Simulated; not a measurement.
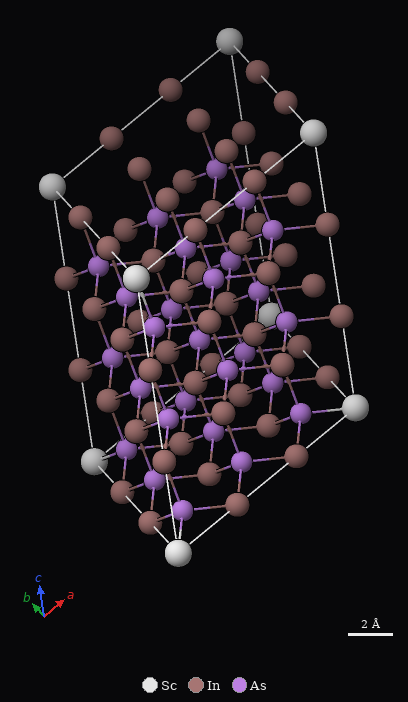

The input geometry (ball-and-stick view of the cell of the calculation, seen slightly off an axis). An atom can appear more than once, as a periodic image.

**ScIn26As27: geometry relaxation (part 1 of 4)**

- system: ScIn26As27 (defect cell, 54 atoms in the cell)
- method: DFT, PBE, plane-wave PAW, default files, scalar-relativistic, no spin polarisation

The structure derives from an entry of the Crystallography Open Database. It belongs to a series of runs on one base structure; here: Sc on a In site, charge +0, ions relaxed.

**Input**
```yaml
crystal:
  lattice:
    - [0.0, 9.054, 9.054]
    - [9.054, 0.0, 9.054]
    - [9.054, 9.054, 0.0]
  atoms:
    - { symbol: Sc, position: [0.0, 0.0, 0.0] }
    - { symbol: In, position: [0.0, 0.0, 0.3333333333] }
    - { symbol: In, position: [0.0, 0.0, 0.6666666667] }
    - { symbol: In, position: [0.0, 0.3333333333, 0.0] }
    - { symbol: In, position: [0.0, 0.3333333333, 0.3333333333] }
    - { symbol: In, position: [0.0, 0.3333333333, 0.6666666667] }
    - { symbol: In, position: [0.0, 0.6666666667, 0.0] }
    - { symbol: In, position: [0.0, 0.6666666667, 0.3333333333] }
    - { symbol: In, position: [0.0, 0.6666666667, 0.6666666667] }
    - { symbol: In, position: [0.3333333333, 0.0, 0.0] }
    - { symbol: In, position: [0.3333333333, 0.0, 0.3333333333] }
    - { symbol: In, position: [0.3333333333, 0.0, 0.6666666667] }
    - { symbol: In, position: [0.3333333333, 0.3333333333, 0.0] }
    - { symbol: In, position: [0.3333333333, 0.3333333333, 0.3333333333] }
    - { symbol: In, position: [0.3333333333, 0.3333333333, 0.6666666667] }
    - { symbol: In, position: [0.3333333333, 0.6666666667, 0.0] }
    - { symbol: In, position: [0.3333333333, 0.6666666667, 0.3333333333] }
    - { symbol: In, position: [0.3333333333, 0.6666666667, 0.6666666667] }
    - { symbol: In, position: [0.6666666667, 0.0, 0.0] }
    - { symbol: In, position: [0.6666666667, 0.0, 0.3333333333] }
    - { symbol: In, position: [0.6666666667, 0.0, 0.6666666667] }
    - { symbol: In, position: [0.6666666667, 0.3333333333, 0.0] }
    - { symbol: In, position: [0.6666666667, 0.3333333333, 0.3333333333] }
    - { symbol: In, position: [0.6666666667, 0.3333333333, 0.6666666667] }
    - { symbol: In, position: [0.6666666667, 0.6666666667, 0.0] }
    - { symbol: In, position: [0.6666666667, 0.6666666667, 0.3333333333] }
    - { symbol: In, position: [0.6666666667, 0.6666666667, 0.6666666667] }
    - { symbol: As, position: [0.0833333333, 0.0833333333, 0.0833333333] }
    - { symbol: As, position: [0.0833333333, 0.0833333333, 0.4166666667] }
    - { symbol: As, position: [0.0833333333, 0.0833333333, 0.75] }
    - { symbol: As, position: [0.0833333333, 0.4166666667, 0.0833333333] }
    - { symbol: As, position: [0.0833333333, 0.4166666667, 0.4166666667] }
    - { symbol: As, position: [0.0833333333, 0.4166666667, 0.75] }
    - { symbol: As, position: [0.0833333333, 0.75, 0.0833333333] }
    - { symbol: As, position: [0.0833333333, 0.75, 0.4166666667] }
    - { symbol: As, position: [0.0833333333, 0.75, 0.75] }
    - { symbol: As, position: [0.4166666667, 0.0833333333, 0.0833333333] }
    - { symbol: As, position: [0.4166666667, 0.0833333333, 0.4166666667] }
    - { symbol: As, position: [0.4166666667, 0.0833333333, 0.75] }
    - { symbol: As, position: [0.4166666667, 0.4166666667, 0.0833333333] }
    - { symbol: As, position: [0.4166666667, 0.4166666667, 0.4166666667] }
    - { symbol: As, position: [0.4166666667, 0.4166666667, 0.75] }
    - { symbol: As, position: [0.4166666667, 0.75, 0.0833333333] }
    - { symbol: As, position: [0.4166666667, 0.75, 0.4166666667] }
    - { symbol: As, position: [0.4166666667, 0.75, 0.75] }
    - { symbol: As, position: [0.75, 0.0833333333, 0.0833333333] }
    - { symbol: As, position: [0.75, 0.0833333333, 0.4166666667] }
    - { symbol: As, position: [0.75, 0.0833333333, 0.75] }
    - { symbol: As, position: [0.75, 0.4166666667, 0.0833333333] }
    - { symbol: As, position: [0.75, 0.4166666667, 0.4166666667] }
    - { symbol: As, position: [0.75, 0.4166666667, 0.75] }
    - { symbol: As, position: [0.75, 0.75, 0.0833333333] }
    - { symbol: As, position: [0.75, 0.75, 0.4166666667] }
    - { symbol: As, position: [0.75, 0.75, 0.75] }
kpoints:
  mp_grid: { grid: [2, 2, 2] }
scf:
  occupations: { method: fermi_dirac, width: 0.01 }
hamiltonian:
  xc: pbe
  pseudopotentials: { kind: paw }
output:
  forces: true
  stress: true
  populations: true
  efg:
    quadrupole_moments_barn: { Sc: -0.22, In: 0.772, As: 0.311 }
    contact_densities: true
relax:
  f_tol: 0.03
  max_steps: 40
```

Run on 4 threads of Arm Neoverse V1, 24 GiB of memory available, shared host.

Run as:
```bash
dft run input.yaml --threads 4 --pin off --max-ram 10240MiB --backend cpu --events-out ev --progress --plain --runs-dir out
```

**Output**
```
Warning: output.stress: scf.convergence.dr2_threshold = 1e-7 eV (the SCF's general default) is looser than the 5.4e-9 eV advised for a printed stress (1e-10 eV for each atom of the cell: 54). What an SCF threshold leaves in a stress goes as its square root, and in the free energy as the threshold itself, and one threshold admits the most on a small cell: of the crystals measured, under no hybrid functional and no lock of the moments, on runs that ended without the residual-converged pass, on stresses that held no estimate of that error, the worst erred by over 100 MPa in a component at 1e-7 eV an atom and by under 5 at 1e-10. Every solve of this run answers to scf.convergence.dr2_threshold, and the tensor of one is reported: a single SCF on the reported geometry and on this run's grids (its basis.xc_grid and basis.ecutrho_ratio typed), with scf.convergence.dr2_threshold at 5.4e-9 eV or tighter, prints it and tightens no other solve. Else set scf.convergence.dr2_threshold to 5.4e-9 eV or tighter. The threshold is an SCF's pass mark: one that does not reach it within its budget of iterations ends unconverged, or closes short of it on a stop that the run arms, and scf.convergence.dr2_threshold's page says what that costs each kind of run
In: output.efg is read without spin–orbit coupling, which moves field gradients at and beside such atoms by some per cent and up to a factor of two; PAW files take it under magnetization.noncollinear and magnetization.spin_orbit
Engine: dft, aarch64-unknown-linux-gnu
Pseudopotentials: kind: paw
Pseudopotential: Sc, paw, valence charge 11, recommended cutoff 420 eV (normal), Sc.paw
Pseudopotential: In, paw, valence charge 13, recommended cutoff 420 eV (normal), In.paw
Pseudopotential: As, paw, valence charge 15, recommended cutoff 420 eV (normal), As.paw
Functional definition: PBE
  parameter kappa = 0.804
  parameter beta = 0.06672455060314922
  exchange = pbe_x(kappa = kappa, mu = beta*pi^2/3)
  correlation = pbe_c(beta = beta)
Crystal: 54 atoms, lattice volume = 1484.402 Å³
Basis set: ecut = 420 eV, 29003 PW (Γ), exchange–correlation on 180×180×180 points (8 copies of the dense FFT grid, shifted against one another)
Bands: 453, of which v1, the nominal top of the filled ones, is band 377 counted from 1 (376 counted from 0)
Symmetry: 24 space group operations
Space group: F-43m (ITA 216), of the structure as read, at distance tolerance 1.1e-4 Å
k-points: 3 of 8
Non-local potential: Sc, projectors of the file, l = 0: 3, l = 1: 2, l = 2: 3, l = 3: 1
Non-local potential: In, projectors of the file, l = 0: 2, l = 1: 2, l = 2: 2, l = 3: 2
Non-local potential: As, projectors of the file, l = 0: 2, l = 1: 2, l = 2: 3, l = 3: 1
PAW form: soft (Blöchl's): semilocal exchange-correlation on the pseudo side does not see the compensation charge
PAW one-centre angular grid: Sc, 590 points (default); XC on 64 Gauss nodes
PAW one-centre angular grid: In, 590 points (default); XC on 64 Gauss nodes
PAW one-centre angular grid: As, 590 points (default); XC on 64 Gauss nodes
Initial density: superposition of atomic densities (neutral atoms: chi_scale 0, normalization atom), corrected by the library's trained network
Initial wavefunctions: pseudopotential atomic-orbital guess
Functional: x = pbe(κ = 0.804, μ = 0.2195149727645171), c = pbe(β = 0.06672455060314922)
SCF iter   1: F=—  HF=-278807.887223 eV  |F-HF|=—  |Δ(HF+E_count)|=         —  Δρ=2.15e-3  dr2=1.77e-1  ethr=1.77e-3  ⟨swp⟩=6.0  Hψ=4319  notcnv=0  defer=122
preconditioner: auto → LDOS  [insulator: Δε(μ)=1.046 eV  Ē_g=13.636 eV  σ=0.010 eV  W_gap=0.69  n_scr=338 (ndim 8)  ℏωp=21.0 eV  f_vac=0.103  D(μ)=17.71/eV (n_scr^D=64)  ε∞_Penn≈3.4  β→1.0]
SCF iter   2: F=—  HF=-278807.840975 eV  |F-HF|=—  |Δ(HF+E_count)|=   4.62e-2  Δρ=8.98e-4  dr2=2.52e-2  ethr=2.35e-5  ⟨swp⟩=3.0  Hψ=1752  notcnv=0  defer=205
SCF iter   3: F=—  HF=-278807.834872 eV  |F-HF|=—  |Δ(HF+E_count)|=   6.10e-3  Δρ=2.03e-4  dr2=2.05e-3  ethr=3.34e-6  ⟨swp⟩=3.0  Hψ=2318  notcnv=0  defer=205
SCF iter   4: F=—  HF=-278807.835091 eV  |F-HF|=—  |Δ(HF+E_count)|=   2.18e-4  Δρ=6.12e-5  dr2=1.70e-4  ethr=2.72e-7  ⟨swp⟩=2.0  Hψ=2371  notcnv=0  defer=205
SCF iter   5: F=—  HF=-278807.835045 eV  |F-HF|=—  |Δ(HF+E_count)|=   4.57e-5  Δρ=2.39e-5  dr2=3.12e-5  ethr=2.26e-8  ⟨swp⟩=2.0  Hψ=2418  notcnv=0  defer=205
SCF iter   6: F=-278807.835035 eV  HF=-278807.835039 eV  |F-HF|=4.30e-6  |Δ(HF+E_count)|=   5.83e-6  Δρ=1.02e-5  dr2=4.88e-6  ethr=2.98e-9  ⟨swp⟩=4.0  Hψ=3696  notcnv=0
SCF 1 converged in 6 iterations: F = -278807.835035 eV  dr2 = 4.88e-6
  greatest PAW one-centre occupation: 0.999 electrons in one spin orbital (limit 2), on the As atom at site 36 (counted from 0), in its partial waves of l = 2
relax step   1: F+E_penalty+E_count = -278807.83503475 eV  Δ(F+E_penalty+E_count) = +0.000e0 eV  max|allowed force component| = 1.296e-1 eV/Å  Δτ_max = 0.0000 Å  (6 SCF iters, dr2 threshold 2.25e-5 eV, accepted)
Initial density: handed on by an earlier stage of this run
Initial wavefunctions: those handed on with the density
iter 1 solved again at ethr=7.73e-6 eV; its pass at ethr=3.10e-3 eV (dr2=5.83e-2 eV) is discarded
SCF iter   1: F=—  HF=-278807.845964 eV  |F-HF|=—  |Δ(HF+E_count)|=         —  Δρ=1.41e-3  dr2=5.75e-2  ethr=7.73e-6  ⟨swp⟩=2.0  Hψ=4391  notcnv=0  defer=205
preconditioner: auto → LDOS  [insulator: Δε(μ)=1.044 eV  Ē_g=13.608 eV  σ=0.010 eV  W_gap=0.50  n_scr=338 (ndim 8)  ℏωp=21.0 eV  f_vac=0.093  D(μ)=16.68/eV (n_scr^D=64)  ε∞_Penn≈3.4  β→1.0]
SCF iter   2: F=—  HF=-278807.845838 eV  |F-HF|=—  |Δ(HF+E_count)|=   1.26e-4  Δρ=1.19e-3  dr2=5.80e-2  ethr=7.62e-6  ⟨swp⟩=4.0  Hψ=2336  notcnv=0  defer=205
SCF iter   3: F=—  HF=-278807.835935 eV  |F-HF|=—  |Δ(HF+E_count)|=   9.90e-3  Δρ=1.31e-4  dr2=6.32e-4  ethr=7.62e-6  ⟨swp⟩=3.3  Hψ=2321  notcnv=0  defer=205
SCF iter   4: F=—  HF=-278807.836470 eV  |F-HF|=—  |Δ(HF+E_count)|=   5.35e-4  Δρ=4.56e-5  dr2=7.09e-5  ethr=8.39e-8  ⟨swp⟩=2.0  Hψ=2051  notcnv=0  defer=205
SCF iter   5: F=—  HF=-278807.836455 eV  |F-HF|=—  |Δ(HF+E_count)|=   1.52e-5  Δρ=1.14e-5  dr2=4.72e-6  ethr=9.40e-9  ⟨swp⟩=2.0  Hψ=2286  notcnv=0  defer=205
SCF iter   6: F=-278807.836454 eV  HF=-278807.836455 eV  |F-HF|=5.41e-7  |Δ(HF+E_count)|=   3.03e-7  Δρ=3.89e-6  dr2=6.62e-7  ethr=1.39e-10  ⟨swp⟩=4.0  Hψ=3744  notcnv=0
SCF 2 converged in 6 iterations: F = -278807.836454 eV  dr2 = 6.62e-7
  greatest PAW one-centre occupation: 0.999 electrons in one spin orbital (limit 2), on the As atom at site 30 (counted from 0), in its partial waves of l = 2
relax step   2: F+E_penalty+E_count = -278807.83645401 eV  Δ(F+E_penalty+E_count) = -1.419e-3 eV  max|allowed force component| = 1.230e-1 eV/Å  Δτ_max = 0.0469 Å  (6 SCF iters, dr2 threshold 1.05e-6 eV, accepted)
SCF iter   1: F=—  HF=-278807.849123 eV  |F-HF|=—  |Δ(HF+E_count)|=         —  Δρ=6.69e-4  dr2=1.17e-2  ethr=1.80e-5  ⟨swp⟩=5.0  Hψ=2592  notcnv=0  defer=205
preconditioner: auto → LDOS  [insulator: Δε(μ)=1.056 eV  Ē_g=13.618 eV  σ=0.010 eV  W_gap=0.63  n_scr=338 (ndim 8)  ℏωp=21.0 eV  f_vac=0.092  D(μ)=18.26/eV (n_scr^D=64)  ε∞_Penn≈3.4  β→1.0]
SCF iter   2: F=—  HF=-278807.848428 eV  |F-HF|=—  |Δ(HF+E_count)|=   6.95e-4  Δρ=4.78e-4  dr2=8.74e-3  ethr=1.56e-6  ⟨swp⟩=3.0  Hψ=2727  notcnv=0  defer=205
SCF iter   3: F=—  HF=-278807.847022 eV  |F-HF|=—  |Δ(HF+E_count)|=   1.41e-3  Δρ=7.32e-5  dr2=2.01e-4  ethr=1.16e-6  ⟨swp⟩=2.7  Hψ=2311  notcnv=0  defer=205
SCF iter   4: F=—  HF=-278807.847544 eV  |F-HF|=—  |Δ(HF+E_count)|=   5.21e-4  Δρ=1.86e-5  dr2=1.22e-5  ethr=2.66e-8  ⟨swp⟩=2.0  Hψ=2356  notcnv=0  defer=205
SCF iter   5: F=—  HF=-278807.847541 eV  |F-HF|=—  |Δ(HF+E_count)|=   2.31e-6  Δρ=5.90e-6  dr2=1.39e-6  ethr=1.62e-9  ⟨swp⟩=2.0  Hψ=2286  notcnv=0  defer=205
SCF iter   6: F=-278807.847541 eV  HF=-278807.847541 eV  |F-HF|=1.88e-7  |Δ(HF+E_count)|=   2.01e-7  Δρ=1.97e-6  dr2=2.17e-7  ethr=1.25e-10  ⟨swp⟩=3.0  Hψ=3402  notcnv=0
SCF 3 converged in 6 iterations: F = -278807.847541 eV  dr2 = 2.17e-7
  greatest PAW one-centre occupation: 0.999 electrons in one spin orbital (limit 2), on the As atom at site 37 (counted from 0), in its partial waves of l = 2
relax step   3: F+E_penalty+E_count = -278807.84754091 eV  Δ(F+E_penalty+E_count) = -1.109e-2 eV  max|allowed force component| = 8.143e-3 eV/Å  Δτ_max = 0.0214 Å  (6 SCF iters, dr2 threshold 9.45e-7 eV, accepted)
iter 1 solved again at ethr=2.87e-11 eV; its pass at ethr=3.10e-3 eV (dr2=2.17e-7 eV) is discarded
SCF iter   1: F=—  HF=-278807.847550 eV  |F-HF|=—  |Δ(HF+E_count)|=         —  Δρ=1.97e-6  dr2=2.17e-7  ethr=2.87e-11  ⟨swp⟩=1.0  Hψ=3288  notcnv=0  defer=205
preconditioner: auto → LDOS  [insulator: Δε(μ)=1.054 eV  Ē_g=13.615 eV  σ=0.010 eV  W_gap=0.61  n_scr=338 (ndim 8)  ℏωp=21.0 eV  f_vac=0.093  D(μ)=18.07/eV (n_scr^D=64)  ε∞_Penn≈3.4  β→1.0]
SCF iter   2: F=-278807.847541 eV  HF=-278807.847541 eV  |F-HF|=5.37e-8  |Δ(HF+E_count)|=   9.38e-6  Δρ=1.07e-6  dr2=5.42e-8  ethr=1.33e-11  ⟨swp⟩=2.0  Hψ=3740  notcnv=0
SCF 4 converged in 2 iterations: F = -278807.847541 eV  dr2 = 5.42e-8
relax step   4: F+E_penalty+E_count = -278807.84754102 eV  Δ(F+E_penalty+E_count) = -1.095e-7 eV  max|allowed force component| = 8.180e-3 eV/Å  Δτ_max = 0.0000 Å  (2 SCF iters, accepted)
```

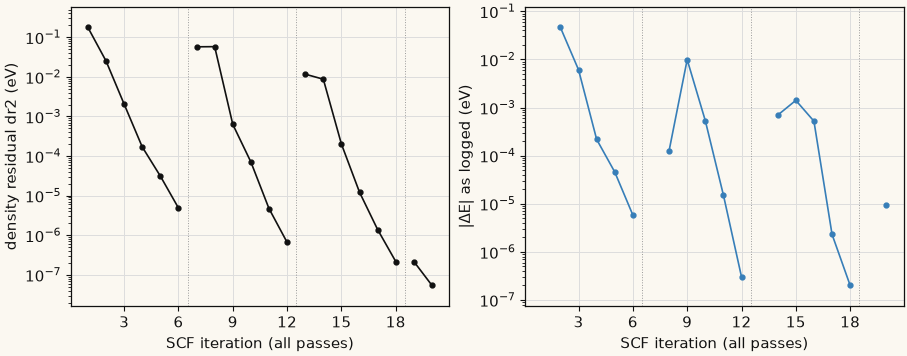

Convergence of the self-consistent field: density residual dr2 and size of the energy change against the SCF iteration. The dotted lines part the SCF passes of the relaxation: geometry steps, rejected trials and re-solves on a re-selected basis. The passes take 6, 6, 6 and 2 iterations.

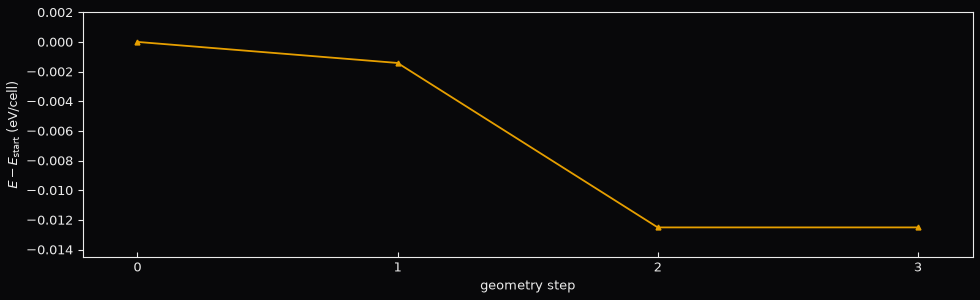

Progress of the relaxation, step by step (the first geometry is step 0 here and step 1 in the log).

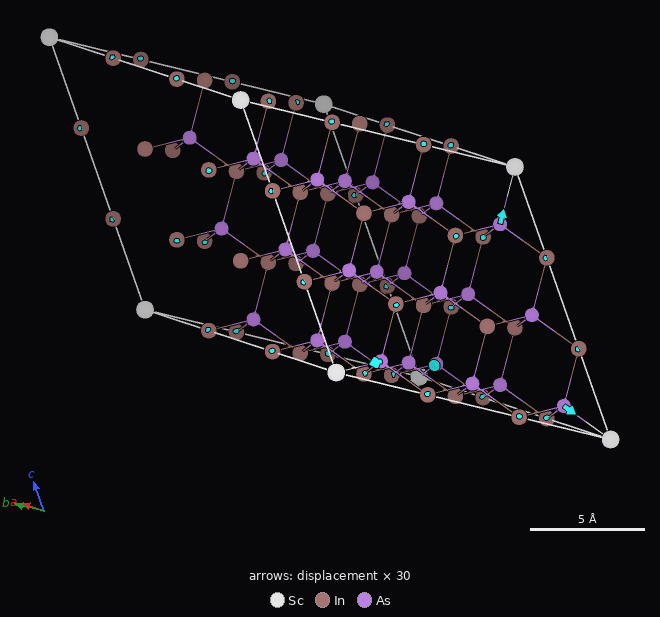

The starting structure with the displacements as teal arrows, magnified 30 times (ball-and-stick view of the cell of the calculation, seen at an oblique angle). The largest moves, 0.026 Å, are those of As28, As30, As34 and As46. By element the largest moves are As 0.026 Å, In 0.007 Å. Sc stays in place. The cell doesn't change. Among the contacts that change: Sc1–As28 2.614 → 2.588 Å. The energy falls by 12.5 meV per cell of the calculation in 3 geometry steps. Largest force component: 0.13 eV/Å at the start, 0.0082 eV/Å at the end. (Atoms are counted from 1 in the order of the input.)

```
NSCF: frozen V_eff on 3 k-points
the band table was solved once a step of the walk had ended and its energy, with any forces and stress, was formed, with the checks that follow a solve (4743 applications of the Hamiltonian). They found nothing against the state; the energy, forces and stress were not computed again (output.eigenvalues in the input reference)
SCF converged after 2 iterations
Free energy (F): -278807.847541 eV
Harris-Foulkes:  -278807.847541 eV  (|F-HF|=5.37e-8)
Internal energy: -278807.842090 eV  (E = F + TS)
E sigma→0 (E₀):  -278807.844815 eV
Entropy (-TS):   -0.005451 eV (-0.101 meV/atom)
Fermi energy:    7.829181 eV
--- Per-component energies (eV) ---
  E_band       = -8508.315400
  E_kinetic    = 9399.523104
  E_local      = -88018.449283  (includes V_loc(G=0)·N_el)
  E_nonlocal   = -8472.443416
  E_hartree    = 42606.462485
  E_xc         = -7849.015440
  E_vxc        = -4862.987008  (∫ρ·V_xc dr)
  E_paw        = -158551.831022  (= ΣΔE_a)
  E_vpaw       = -1766.891816  (= ΣTr[D̂ρ^β])
  E_aug_tail   = 0.000925  (compensation charges beyond the density's cutoff)
  E_ewald      = -67922.089444
  E_smearing   = -0.005451  (= −TS)
  E_closure    = 0.000000  (closes the sum)
  Σ components = -278807.847541   (vs F -278807.847541, Δ=0.00e0)
```

Cost: the run behind this (54 atoms in its input) needed 3.7 min (wall time) on 4 threads of Arm Neoverse V1. The machine was shared with other jobs. The program was a development build.
